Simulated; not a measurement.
**CoRu4: geometry relaxation (part 1 of 2)**

System: CoRu4 (I4/m, 5 atoms in the cell).
Method: DFT PBE, scalar-relativistic, plane waves, PAW, spin-polarised.

The structure was made by a generator, so it may or may not be a known phase. Figures and captions count atoms from 1; the log counts them from 0 in places.

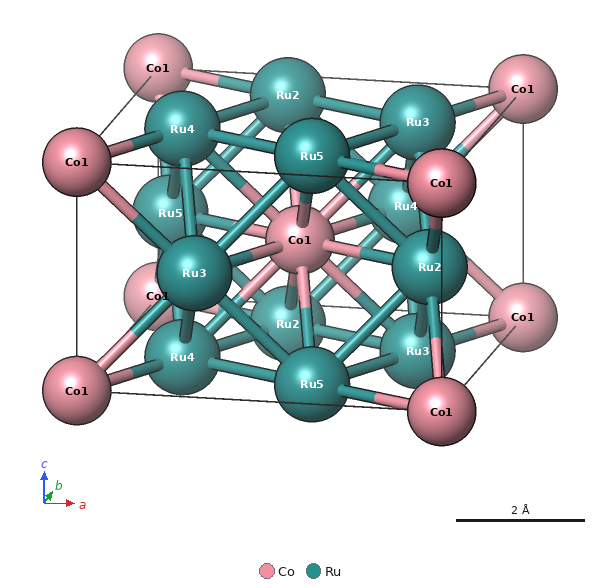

Fig. 1: The starting structure (ball-and-stick view of the cell 2 times as large as that of the calculation, set on its symmetry axes, seen slightly off an axis; atoms are numbered from 1 in the order of the input). Near neighbours in the crystal (not all of them lie inside the picture): Co has 12 Ru at 2.62 Å; Ru has 3 Co at 2.62 Å and 9 Ru at 2.62 Å.

Input
```yaml
crystal:
  lattice:
    - [-2.93475626, 2.93475626, 1.85610283]
    - [2.93475626, -2.93475626, 1.85610283]
    - [2.93475626, 2.93475626, -1.85610283]
  atoms:
    - { symbol: Co, position: [0.0, 0.0, 0.0], spin: 3.0 }
    - { symbol: Ru, position: [0.2, 0.4, 0.6] }
    - { symbol: Ru, position: [0.4, 0.8, 0.2] }
    - { symbol: Ru, position: [0.6, 0.2, 0.8] }
    - { symbol: Ru, position: [0.8, 0.6, 0.4] }
basis:
  ecutwfc: 420
kpoints:
  mp_grid: { grid: [6, 6, 6] }
hamiltonian:
  xc: pbe
scf:
  occupations: { method: gaussian, width: 0.1 }
  lower_state_search: "off"
output:
  forces: true
  stress: true
  eigenvalues: true
  populations: true
magnetization:
  spin_polarized: true
relax:
  adjacent_minimum: "off"
  f_tol: 0.04
  max_steps: 70
  cell: { stress_tol: 0.4 }
```

Hardware: 4 threads of Arm Neoverse V1, 24 GiB of memory available, shared host.

Launch command:
```bash
dft run input.yaml --threads 4 --pin off --max-ram 8192MiB --backend cpu --events-out ev --progress --plain --runs-dir out
```

The program's output
```
Engine: dft, aarch64-unknown-linux-gnu
Pseudopotentials: kind: paw
Pseudopotential: Co, paw, valence charge 17, recommended cutoff 420 eV (normal), Co.paw
Pseudopotential: Ru, paw, valence charge 16, recommended cutoff 420 eV (normal), Ru.paw
Functional definition: PBE
  parameter kappa = 0.804
  parameter beta = 0.06672455060314922
  exchange = pbe_x(kappa = kappa, mu = beta*pi^2/3)
  correlation = pbe_c(beta = beta)
Crystal: 5 atoms, lattice volume = 63.945 Å³
Basis set: ecut = 420 eV, 1255 PW (Γ), exchange–correlation on 64×64×64 points (8 copies of the dense FFT grid, shifted against one another)
Bands: 51, of which v1, the nominal top of the filled ones, is band 41 counted from 1 (40 counted from 0)
Symmetry: 8 space group operations
Space group: I4/m (ITA 87), of the structure as read, at distance tolerance 4.0e-5 Å
Magnetic group: BNS 87.75 (UNI 735), of the structure as read, at distance tolerance 4.0e-5 Å
k-points: 36 of 216
Non-local potential: Co, projectors of the file, l = 0: 3, l = 1: 2, l = 2: 3, l = 3: 1
Non-local potential: Ru, projectors of the file, l = 0: 3, l = 1: 2, l = 2: 2, l = 3: 1
PAW form: soft (Blöchl's): semilocal exchange-correlation on the pseudo side does not see the compensation charge
PAW one-centre angular grid: Co, 590 points (default); XC on 64 Gauss nodes
PAW one-centre angular grid: Ru, 590 points (default); XC on 64 Gauss nodes
Initial density: superposition of atomic densities (chi_scale 0.1, normalization cell)
Starting moments: Σ|m| = 3 μB on 1 of 5 sites
Initial wavefunctions: pseudopotential atomic-orbital guess
Functional: x = pbe(κ = 0.804, μ = 0.2195149727645171), c = pbe(β = 0.06672455060314922)
SCF iter   1: F=—  HF=-28644.841060 eV  |F-HF|=—  |Δ(HF+E_count)|=         —  Δρ=2.43e-1 (↑8.03e-2 ↓2.43e-1)  dr2=4.74e1  dr2_m=9.88e0  M=0.526 μB ∫|m|=0.764 μB  β_m=0.30  ethr=3.10e-3  ⟨swp⟩=5.7  Hψ=11520  notcnv=0  defer=6
preconditioner: auto → Kerker (q_TF=auto, 2.838 Å⁻¹)  [metal: Δε(μ)=0.011 eV  Ē_g=6.878 eV  σ=0.100 eV  W_gap=0.06  n_scr=16 (ndim 8)  ℏωp=29.7 eV  f_vac=0.000  D(μ)=4.98/eV (n_scr^D=62)]
spin=Collinear: Kerker preconditioning applied to the charge; magnetization (m = ρ↑ − ρ↓) channel mixes plain (no charge-response kernel on spin).
SCF iter   2: F=—  HF=-28643.089964 eV  |F-HF|=—  |Δ(HF+E_count)|=    1.75e0  Δρ=1.78e-1 (↑1.78e-1 ↓1.38e-1)  dr2=4.53e1  dr2_m=2.98e-1  M=2.163 μB ∫|m|=3.051 μB  β_m=0.30  ethr=3.10e-3  ⟨swp⟩=3.0  Hψ=8267  notcnv=0  defer=164
SCF iter   3: F=—  HF=-28640.758335 eV  |F-HF|=—  |Δ(HF+E_count)|=    2.33e0  Δρ=1.35e-1 (↑6.62e-2 ↓1.35e-1)  dr2=9.81e0  dr2_m=4.89e0  M=0.916 μB ∫|m|=1.490 μB  β_m=0.30  ethr=3.10e-3  ⟨swp⟩=2.4  Hψ=7816  notcnv=0  defer=175
SCF iter   4: F=—  HF=-28639.962398 eV  |F-HF|=—  |Δ(HF+E_count)|=   7.96e-1  Δρ=7.67e-2 (↑7.67e-2 ↓4.39e-2)  dr2=8.49e0  dr2_m=2.18e-1  M=2.011 μB ∫|m|=2.863 μB  β_m=0.30  ethr=3.10e-3  ⟨swp⟩=2.3  Hψ=6359  notcnv=0  defer=166
SCF iter   5: F=—  HF=-28639.732128 eV  |F-HF|=—  |Δ(HF+E_count)|=   2.30e-1  Δρ=8.65e-2 (↑4.60e-2 ↓8.65e-2)  dr2=1.14e0  dr2_m=2.53e0  M=1.303 μB ∫|m|=1.963 μB  β_m=0.30  ethr=3.10e-3  ⟨swp⟩=2.0  Hψ=4606  notcnv=0  defer=165
Mixer restart at iter 5: flushing history
spin-set hold released at iteration 5 (the charge has settled, or the pull on large starting moments outlasts its swing): the magnetisation degrees of freedom join the quasi-Newton model from the next iteration; the mixer history was flushed
SCF iter   6: F=—  HF=-28639.933397 eV  |F-HF|=—  |Δ(HF+E_count)|=   2.01e-1  Δρ=6.07e-2 (↑6.07e-2 ↓1.50e-2)  dr2=2.81e0  dr2_m=3.54e-1  M=1.646 μB ∫|m|=2.417 μB  β_m=0.32  ethr=1.41e-3  ⟨swp⟩=2.0  Hψ=5079  notcnv=0  defer=165
SCF iter   7: F=—  HF=-28640.216647 eV  |F-HF|=—  |Δ(HF+E_count)|=   2.83e-1  Δρ=1.30e-1 (↑1.95e-2 ↓1.30e-1)  dr2=8.03e0  dr2_m=3.03e0  M=0.794 μB ∫|m|=1.408 μB  β_m=0.03  ethr=1.41e-3  ⟨swp⟩=2.2  Hψ=6296  notcnv=0  defer=165  recentre
SCF iter   8: F=—  HF=-28639.869019 eV  |F-HF|=—  |Δ(HF+E_count)|=   3.48e-1  Δρ=4.37e-2 (↑4.37e-2 ↓3.15e-2)  dr2=7.85e-2  dr2_m=8.18e-1  M=1.363 μB ∫|m|=2.055 μB  β_m=0.09  ethr=1.41e-3  ⟨swp⟩=2.0  Hψ=5189  notcnv=0  defer=162
SCF iter   9: F=—  HF=-28640.018148 eV  |F-HF|=—  |Δ(HF+E_count)|=   1.49e-1  Δρ=3.50e-2 (↑3.50e-2 ↓8.62e-3)  dr2=3.40e-1  dr2_m=2.67e-1  M=1.198 μB ∫|m|=1.843 μB  β_m=0.12  ethr=9.69e-5  ⟨swp⟩=2.0  Hψ=5054  notcnv=0  defer=158
SCF iter  10: F=—  HF=-28640.122511 eV  |F-HF|=—  |Δ(HF+E_count)|=   1.04e-1  Δρ=2.33e-2 (↑2.33e-2 ↓6.97e-3)  dr2=1.04e-1  dr2_m=1.24e-1  M=0.702 μB ∫|m|=1.335 μB  β_m=0.37  ethr=9.69e-5  ⟨swp⟩=2.0  Hψ=5110  notcnv=0  defer=158
SCF iter  11: F=—  HF=-28640.124169 eV  |F-HF|=—  |Δ(HF+E_count)|=   1.66e-3  Δρ=1.85e-2 (↑1.85e-2 ↓3.56e-3)  dr2=1.28e-1  dr2_m=6.28e-2  M=0.638 μB ∫|m|=1.229 μB  β_m=0.68  ethr=9.69e-5  ⟨swp⟩=2.0  Hψ=5584  notcnv=0  defer=158
SCF iter  12: F=—  HF=-28640.178200 eV  |F-HF|=—  |Δ(HF+E_count)|=   5.40e-2  Δρ=1.75e-2 (↑1.75e-2 ↓1.17e-2)  dr2=5.09e-1  dr2_m=5.70e-3  M=0.273 μB ∫|m|=0.700 μB  β_m=0.34  ethr=9.69e-5  ⟨swp⟩=2.0  Hψ=5280  notcnv=0  defer=158  recentre
SCF iter  13: F=—  HF=-28640.159998 eV  |F-HF|=—  |Δ(HF+E_count)|=   1.82e-2  Δρ=7.68e-3 (↑7.68e-3 ↓4.58e-3)  dr2=4.27e-3  dr2_m=2.17e-2  M=0.292 μB ∫|m|=0.702 μB  β_m=0.66  ethr=9.69e-5  ⟨swp⟩=1.1  Hψ=4012  notcnv=0  defer=156
SCF iter  14: F=—  HF=-28640.173655 eV  |F-HF|=—  |Δ(HF+E_count)|=   1.37e-2  Δρ=6.30e-3 (↑6.30e-3 ↓2.12e-3)  dr2=4.45e-2  dr2_m=2.76e-3  M=0.118 μB ∫|m|=0.358 μB  β_m=0.66  ethr=5.27e-6  ⟨swp⟩=2.2  Hψ=6709  notcnv=0  defer=156
SCF iter  15: F=—  HF=-28640.174621 eV  |F-HF|=—  |Δ(HF+E_count)|=   9.66e-4  Δρ=4.19e-3 (↑4.19e-3 ↓1.19e-3)  dr2=1.81e-2  dr2_m=1.41e-3  M=0.075 μB ∫|m|=0.242 μB  β_m=0.83  ethr=5.27e-6  ⟨swp⟩=2.0  Hψ=4185  notcnv=0  defer=158
SCF iter  16: F=—  HF=-28640.175681 eV  |F-HF|=—  |Δ(HF+E_count)|=   1.06e-3  Δρ=1.32e-3 (↑1.32e-3 ↓1.28e-3)  dr2=4.18e-3  dr2_m=2.98e-5  M=-0.005 μB ∫|m|=0.016 μB  β_m=0.92  ethr=5.27e-6  ⟨swp⟩=2.0  Hψ=5560  notcnv=0  defer=158
SCF iter  17: F=—  HF=-28640.175562 eV  |F-HF|=—  |Δ(HF+E_count)|=   1.19e-4  Δρ=4.53e-4 (↑1.80e-4 ↓4.53e-4)  dr2=2.12e-4  dr2_m=1.59e-5  M=-0.010 μB ∫|m|=0.017 μB  β_m=0.96  ethr=5.17e-6  ⟨swp⟩=1.0  Hψ=3648  notcnv=0  defer=158
SCF iter  18: F=—  HF=-28640.175563 eV  |F-HF|=—  |Δ(HF+E_count)|=   7.89e-7  Δρ=9.99e-5 (↑3.26e-5 ↓9.99e-5)  dr2=4.53e-6  dr2_m=1.85e-6  M=-0.004 μB ∫|m|=0.006 μB  β_m=0.98  ethr=2.62e-7  ⟨swp⟩=1.4  Hψ=3588  notcnv=0  defer=158
SCF iter  19: F=—  HF=-28640.175574 eV  |F-HF|=—  |Δ(HF+E_count)|=   1.15e-5  Δρ=5.28e-5 (↑5.28e-5 ↓4.55e-5)  dr2=4.85e-6  dr2_m=1.07e-7  M=-0.001 μB ∫|m|=0.001 μB  β_m=0.97  ethr=5.60e-9  ⟨swp⟩=2.0  Hψ=5479  notcnv=0  defer=158
SCF iter  20: F=—  HF=-28640.175574 eV  |F-HF|=—  |Δ(HF+E_count)|=   7.99e-8  Δρ=1.21e-5 (↑8.66e-6 ↓1.21e-5)  dr2=1.65e-7  dr2_m=3.53e-8  M=-0.000 μB ∫|m|=0.001 μB  β_m=0.99  ethr=5.60e-9  ⟨swp⟩=1.3  Hψ=3554  notcnv=0  defer=158
SCF iter  21: F=—  HF=-28640.175574 eV  |F-HF|=—  |Δ(HF+E_count)|=   3.30e-8  Δρ=1.93e-5 (↑1.35e-5 ↓1.93e-5)  dr2=5.52e-7  dr2_m=8.27e-9  M=-0.000 μB ∫|m|=0.001 μB  β_m=0.99  ethr=1.23e-10  ⟨swp⟩=10.8  Hψ=13794  notcnv=0
iter 22 did not close the SCF: its close was put off for a magnetic moment that had not settled (scf_convergence_deferred on its scf_iter line)
SCF iter  22: F=-28640.175574 eV  HF=-28640.175574 eV  |F-HF|=9.25e-8  |Δ(HF+E_count)|=   1.23e-8  Δρ=7.15e-6 (↑7.15e-6 ↓6.03e-6)  dr2=9.67e-8  dr2_m=6.99e-10  M=-0.000 μB ∫|m|=0.000 μB  β_m=0.88  ethr=1.23e-10  ⟨swp⟩=2.2  Hψ=11134  notcnv=0
iter 23 did not close the SCF: its close was put off for a magnetic moment that had not settled (scf_convergence_deferred on its scf_iter line)
SCF iter  23: F=-28640.175574 eV  HF=-28640.175574 eV  |F-HF|=2.34e-9  |Δ(HF+E_count)|=   2.93e-9  Δρ=1.27e-6 (↑1.27e-6 ↓1.12e-6)  dr2=2.51e-9  dr2_m=1.73e-10  M=-0.000 μB ∫|m|=0.000 μB  β_m=0.94  ethr=1.19e-10  ⟨swp⟩=1.8  Hψ=8657  notcnv=0
SCF iter  24: F=-28640.175574 eV  HF=-28640.175574 eV  |F-HF|=7.57e-10  |Δ(HF+E_count)|=  1.24e-10  Δρ=6.67e-7 (↑6.67e-7 ↓6.07e-7)  dr2=8.30e-10  dr2_m=2.74e-11  M=-0.000 μB ∫|m|=0.000 μB  ethr=3.10e-12  ⟨swp⟩=1.0  Hψ=7470  notcnv=0
WARN: the starting moments were not kept: the SCF closed with an absolute magnetisation of 1.6e-5 μB, where they sum to 3 μB in size (1 site). That is at most 0.1 of that sum. Measured as dr2_m measures the in/out step, that magnetisation stands 4.5e-11 eV from none, at or under the dr2_threshold of 1.0e-7 eV: it is no larger than a step whose dr2_m would equal this threshold. The system may hold no moment; this SCF shows only that its start led to no more than that. To try another start: raise the starting moments (crystal.atoms[].spin, magnetization.per_species, magnetization.initial_magnetization, or on a non-collinear deck that types none of these the spinor_matrix: blocks that start its atoms; where the total moment is fixed, keep their sum and leave initial_magnetization as it is; typed ones take the place of any that the run laid by itself, positive ones on a crystal's lanthanoids without a Hubbard term where scf.initial_density.shell_occupations: [] is typed) or, if the notice of its spin-set hold's release reads "site moments contracting" or "site moments show no strong build", lengthen the hold (scf.mixing.spin_hold: { on: { confirm: 4 } }). Each may lead to a state that holds a moment. A second SCF, from the converged charge density, with the starting moments and any scf.initial_density.shell_occupations laid on it anew, would have followed, and was not run: the deck does not ask for one (magnetization.retry_lost_moments is false, the default). To let it run, set magnetization.retry_lost_moments: true and run the deck again, where that key's refused combinations let it; where memory then withholds it, that run's warning says so.
SCF 1 converged in 24 iterations: F = -28640.175574 eV  dr2 = 8.30e-10
  greatest PAW one-centre occupation: 1.000 electrons in one spin orbital (limit 2), on the Co atom at site 0 (counted from 0), in its partial waves of l = 0
relax step   1: F+E_penalty+E_count = -28640.17557392 eV  Δ(F+E_penalty+E_count) = +0.000e0 eV  max|allowed force component| = 3.127e-1 eV/Å  Δτ_max = 0.0000 Å  P = +10.080 GPa  Ω = 63.945 Å³  (24 SCF iters, dr2 threshold 1.00e-7 eV, accepted)
Crystal: 5 atoms, lattice volume = 67.236 Å³
Basis set: ecut = 420 eV, 1299 PW (Γ), exchange–correlation on 64×64×64 points (8 copies of the dense FFT grid, shifted against one another)
Initial density: handed on by an earlier stage of this run
Starting moments: Σ|m| = 3 μB on 1 of 5 sites; this step starts from the density that it was given
Initial wavefunctions: those handed on with the density
iter 1 solved again at ethr=3.00e-4 eV; its pass at ethr=3.10e-3 eV (dr2=2.43e-1 eV) is discarded
SCF iter   1: F=—  HF=-28640.238128 eV  |F-HF|=—  |Δ(HF+E_count)|=         —  Δρ=1.09e-2 (↑7.80e-3 ↓1.09e-2)  dr2=2.41e-1  dr2_m=8.23e-3  M=-0.034 μB ∫|m|=0.051 μB  β_m=0.30  ethr=3.00e-4  ⟨swp⟩=1.0  Hψ=14849  notcnv=0
preconditioner: auto → Kerker (q_TF=auto, 2.814 Å⁻¹)  [metal: Δε(μ)=0.026 eV  Ē_g=5.905 eV  σ=0.100 eV  W_gap=0.14  n_scr=16 (ndim 8)  ℏωp=29.0 eV  f_vac=0.000  D(μ)=5.62/eV (n_scr^D=62)]
spin=Collinear: Kerker preconditioning applied to the charge; magnetization (m = ρ↑ − ρ↓) channel mixes plain (no charge-response kernel on spin).
SCF iter   2: F=—  HF=-28640.266011 eV  |F-HF|=—  |Δ(HF+E_count)|=   2.79e-2  Δρ=2.27e-2 (↑2.27e-2 ↓1.94e-2)  dr2=9.34e-1  dr2_m=5.00e-3  M=-0.024 μB ∫|m|=0.039 μB  β_m=0.15  ethr=2.98e-4  ⟨swp⟩=2.0  Hψ=4806  notcnv=0  recentre
SCF iter   3: F=—  HF=-28640.232394 eV  |F-HF|=—  |Δ(HF+E_count)|=   3.36e-2  Δρ=5.34e-3 (↑3.59e-3 ↓5.34e-3)  dr2=4.54e-2  dr2_m=5.33e-3  M=-0.029 μB ∫|m|=0.048 μB  β_m=0.07  ethr=2.98e-4  ⟨swp⟩=2.0  Hψ=4571  notcnv=0  defer=34
SCF iter   4: F=—  HF=-28640.231616 eV  |F-HF|=—  |Δ(HF+E_count)|=   7.79e-4  Δρ=3.57e-3 (↑3.57e-3 ↓2.79e-3)  dr2=8.23e-3  dr2_m=3.58e-3  M=-0.026 μB ∫|m|=0.045 μB  β_m=0.18  ethr=5.61e-5  ⟨swp⟩=1.0  Hψ=3938  notcnv=0  defer=34
SCF iter   5: F=—  HF=-28640.232012 eV  |F-HF|=—  |Δ(HF+E_count)|=   3.96e-4  Δρ=1.70e-3 (↑1.19e-3 ↓1.70e-3)  dr2=5.30e-3  dr2_m=1.95e-4  M=-0.019 μB ∫|m|=0.041 μB  β_m=0.34  ethr=1.02e-5  ⟨swp⟩=2.0  Hψ=6178  notcnv=0  defer=34
SCF iter   6: F=—  HF=-28640.231916 eV  |F-HF|=—  |Δ(HF+E_count)|=   9.56e-5  Δρ=4.15e-4 (↑4.15e-4 ↓3.37e-4)  dr2=2.60e-4  dr2_m=6.41e-6  M=-0.015 μB ∫|m|=0.039 μB  β_m=0.49  ethr=6.54e-6  ⟨swp⟩=1.0  Hψ=3567  notcnv=0  defer=34
SCF iter   7: F=—  HF=-28640.231907 eV  |F-HF|=—  |Δ(HF+E_count)|=   9.79e-6  Δρ=3.06e-4 (↑3.06e-4 ↓1.19e-4)  dr2=8.44e-5  dr2_m=7.44e-6  M=-0.013 μB ∫|m|=0.036 μB  β_m=0.75  ethr=3.20e-7  ⟨swp⟩=1.3  Hψ=4312  notcnv=0  defer=34
SCF iter   8: F=—  HF=-28640.231912 eV  |F-HF|=—  |Δ(HF+E_count)|=   5.78e-6  Δρ=3.19e-4 (↑9.94e-5 ↓3.19e-4)  dr2=1.05e-4  dr2_m=7.94e-6  M=-0.011 μB ∫|m|=0.032 μB  β_m=0.87  ethr=1.04e-7  ⟨swp⟩=1.5  Hψ=3807  notcnv=0  defer=34
SCF iter   9: F=—  HF=-28640.231915 eV  |F-HF|=—  |Δ(HF+E_count)|=   3.14e-6  Δρ=1.61e-4 (↑5.05e-5 ↓1.61e-4)  dr2=1.07e-5  dr2_m=4.17e-6  M=-0.009 μB ∫|m|=0.024 μB  β_m=0.67  ethr=1.04e-7  ⟨swp⟩=1.1  Hψ=3551  notcnv=0  defer=34
SCF iter  10: F=—  HF=-28640.231923 eV  |F-HF|=—  |Δ(HF+E_count)|=   7.57e-6  Δρ=2.93e-4 (↑2.93e-4 ↓1.92e-4)  dr2=1.48e-4  dr2_m=1.58e-6  M=-0.005 μB ∫|m|=0.015 μB  β_m=0.84  ethr=1.33e-8  ⟨swp⟩=2.1  Hψ=5680  notcnv=0  defer=34
SCF iter  11: F=—  HF=-28640.231921 eV  |F-HF|=—  |Δ(HF+E_count)|=   2.24e-6  Δρ=1.01e-4 (↑1.01e-4 ↓5.84e-5)  dr2=1.38e-5  dr2_m=3.21e-7  M=-0.002 μB ∫|m|=0.007 μB  β_m=0.65  ethr=1.33e-8  ⟨swp⟩=2.0  Hψ=5057  notcnv=0  defer=34
SCF iter  12: F=—  HF=-28640.231921 eV  |F-HF|=—  |Δ(HF+E_count)|=   1.19e-7  Δρ=9.05e-5 (↑7.43e-5 ↓9.05e-5)  dr2=1.64e-5  dr2_m=4.36e-8  M=-0.001 μB ∫|m|=0.003 μB  β_m=0.83  ethr=1.33e-8  ⟨swp⟩=1.5  Hψ=3975  notcnv=0  defer=34
SCF iter  13: F=—  HF=-28640.231921 eV  |F-HF|=—  |Δ(HF+E_count)|=   1.26e-7  Δρ=8.79e-5 (↑7.65e-5 ↓8.79e-5)  dr2=1.66e-5  dr2_m=2.09e-8  M=-0.000 μB ∫|m|=0.002 μB  β_m=0.91  ethr=1.33e-8  ⟨swp⟩=1.0  Hψ=3531  notcnv=0  defer=34
iter 14 did not close the SCF: its close was put off for a magnetic moment that had not settled (scf_convergence_deferred on its scf_iter line)
SCF iter  14: F=-28640.231920 eV  HF=-28640.231921 eV  |F-HF|=3.63e-7  |Δ(HF+E_count)|=   4.94e-7  Δρ=1.41e-5 (↑1.13e-5 ↓1.41e-5)  dr2=3.95e-7  dr2_m=1.60e-9  M=-0.000 μB ∫|m|=0.000 μB  β_m=0.96  ethr=6.17e-10  ⟨swp⟩=5.6  Hψ=12495  notcnv=0
SCF iter  15: F=-28640.231921 eV  HF=-28640.231921 eV  |F-HF|=2.91e-11  |Δ(HF+E_count)|=   1.09e-8  Δρ=6.41e-7 (↑6.03e-7 ↓6.41e-7)  dr2=2.34e-10  dr2_m=1.90e-10  M=0.000 μB ∫|m|=0.000 μB  ethr=4.87e-10  ⟨swp⟩=2.0  Hψ=10392  notcnv=0
the starting moments were not kept: the SCF closed with an absolute magnetisation of 1.2e-4 μB, where they sum to 3 μB in size (1 site). That is at most 0.1 of that sum. Measured as dr2_m measures the in/out step, that magnetisation stands 7.9e-9 eV from none, at or under the dr2_threshold of 5.0e-7 eV: it is no larger than a step whose dr2_m would equal this threshold.
SCF 2 converged in 15 iterations: F = -28640.231921 eV  dr2 = 2.34e-10
[... from here on the iterations of each SCF are left out, up to the last one ...]
relax step   2: F+E_penalty+E_count = -28640.23192051 eV  Δ(F+E_penalty+E_count) = -5.635e-2 eV  max|allowed force component| = 7.708e-2 eV/Å  Δτ_max = 0.0197 Å  P = -5.319 GPa  Ω = 67.236 Å³  energy of the carried Pulay correction = -1.895e-3 eV  (15 SCF iters, dr2 threshold 5.00e-7 eV, accepted)
```

Cost: the PBE cell relaxation behind this (5 atoms in its input) took 32 s (wall time) on 4 threads of Arm Neoverse V1. The machine was shared with other jobs. The program was a development build.
